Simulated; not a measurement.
# Direct or indirect: InP (F-43m)

```
In P
1.0
     0.00000    2.93050    2.93050
     2.93050    0.00000    2.93050
     2.93050    2.93050    0.00000
In P
1 1
Direct
  0.00000 0.00000 0.00000
  0.75000 0.75000 0.75000
```

Method: PBE, independent particles, without spin-orbit coupling, line width 0.15 eV (Gaussian). The band structure gives a fundamental gap of 0.71 eV. The spectrum of vertical transitions near the edge:

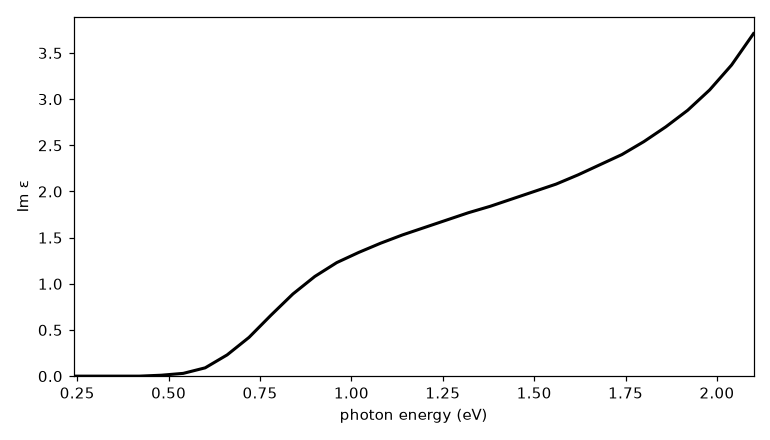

Problem. Is the gap direct or indirect, and about where do vertical transitions set in?

Solution. Direct: the band path has its least direct gap at the fundamental one, 0.71 eV, and the curves rise from there. Lines are broadened by 0.15 eV, which spreads the edge.

Run times and hardware (PBE, InP, 2 atoms, k-mesh 7×7×7, cutoff 420 eV), all on 4 threads of Intel Xeon Platinum 8259CL at 2.50GHz (Skylake/Cascade Lake), shared host:

| run | dense mesh | wall time |
| --- | --- | --- |
| SCF and bands | – | 1.2 s |
| SCF and optical response | 10×10×10 | 7.3 s |

[Logs are printed without paths, hosts, clocks, repeated set-up lines and the standing remarks that a program may print on its own settings, such as how far it seeks lower states.]
